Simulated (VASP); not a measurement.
# MoS₂: electron bands

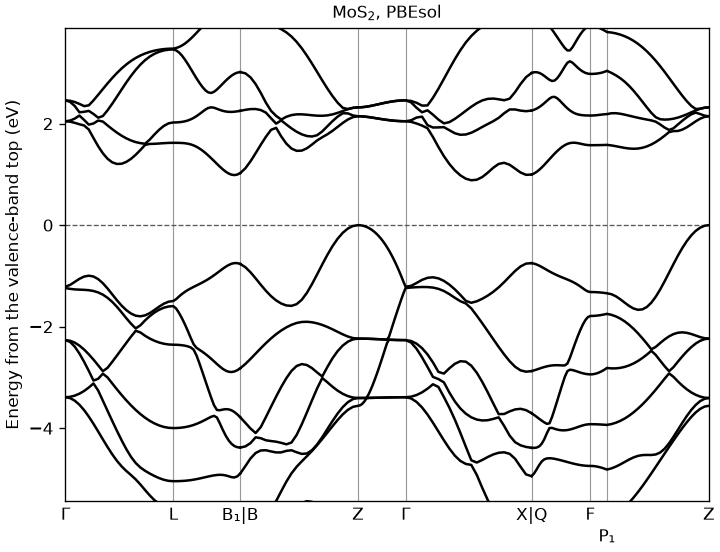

MoS₂, trigonal, space group R3m (No. 160); a = 3.160 Å and c = 18.450 Å. These bands were taken from a PBEsol calculation by VASP (14 × 14 × 14 k-points). Zero is the top of the valence band.

On the lines shown, the highest filled state is at Z, the lowest empty one between X and Γ (about 48 % of the way from X). That makes an indirect gap of 0.88 eV. Vertical transitions start at 1.73 eV, between B₁ and L (about 9 % of the way from B₁). PBEsol as a rule gives too small a gap, so the measured one is probably larger. The run leaves out spin–orbit coupling, which splits some of these bands by up to a few tenths of an eV.

Run time: 2.3 min on 4 MPI ranks of Intel Xeon 6975P-C (Granite Rapids), shared host (VASP, SCF and bands, PBEsol, MoS2, 3 atoms, k-mesh 14×14×14, cutoff 400 eV).
